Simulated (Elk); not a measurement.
# AlNi₃: density of states by spin

AlNi₃, cubic, space group Pm3̄m (No. 221), a = 3.523 Å. Computed with PBE in Elk (10 × 10 × 10 k-points). The cell is a computed one from the Materials Project. Zero is the Fermi level. The minority spin is drawn downwards.

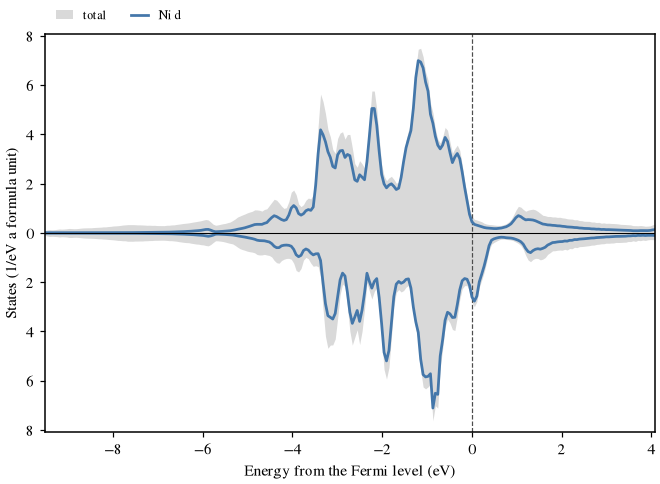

The majority spin holds 0.69 more electrons a formula unit than the minority spin, so the spin moment is 0.69 μB. At the Fermi level the majority spin has 0.67 and the minority spin 2.8 states per eV and formula unit, 4.2 times as many in the minority spin. Centres of the Ni d states: −1.7 eV for the majority spin and −1.4 eV for the minority spin, so exchange splits them by 0.3 eV. PBE tends to exaggerate the moments of weak itinerant magnets. Of the few simple magnetic orders tried, parallel moments have the lowest energy. That alone doesn't make AlNi₃ a ferromagnet, since spirals and orders with longer periods weren't among them. The curves by orbital count only what lies inside spheres round the atoms.

The run (Elk, PBE, LAPW, spin-polarised, AlNi3, 4 atoms, k-mesh 10×10×10) took 2.5 min on 4 threads of Arm Neoverse V2, shared host.
